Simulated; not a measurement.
# Atoms in Li₅PS₄Cl₂

Li₅PS₄Cl₂ in the orthorhombic space group Amm2; a = 7.134 Å, b = 10.272 Å and c = 5.920 Å. Cell and atoms were relaxed with PBEsol.

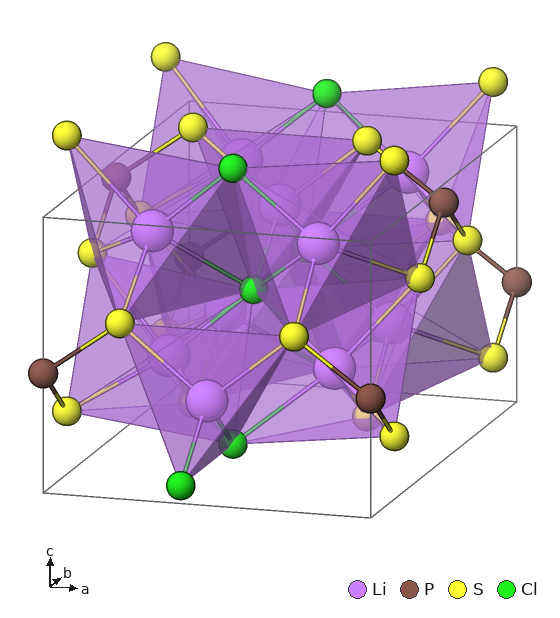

The Li atoms sit inside the shaded polyhedra. Thin lines mark the conventional cell. Atoms beyond the cell are drawn where they complete the neighbours of those inside.

Of the 10 Li atoms in the cell, 8 have three S and two Cl neighbours, 2.36–2.68 Å away, at the corners of a distorted square pyramid. The other 2 have two Cl and two S neighbours, two at 2.29 Å and two at 2.43 Å, at the corners of a distorted tetrahedron. Each P has four S neighbours, 2.06 Å away, at the corners of a tetrahedron. No two PS₄ tetrahedra have an atom in common. Each Cl is bound to five Li. The bonds link all atoms into one three-dimensional net.

The conventional cell holds 2 formula units in 433.8 Å³, which makes a density of 2.03 g/cm³. The structure is taken as given: this run doesn't tell whether it is the form that the compound takes at room conditions.

Cost of the run (cell relaxation, PBEsol, Li5PS4Cl2, 12 atoms, k-mesh 4×5×5, cutoff 420 eV): 82 s of wall time on 1 thread of Arm Neoverse V2, shared host.
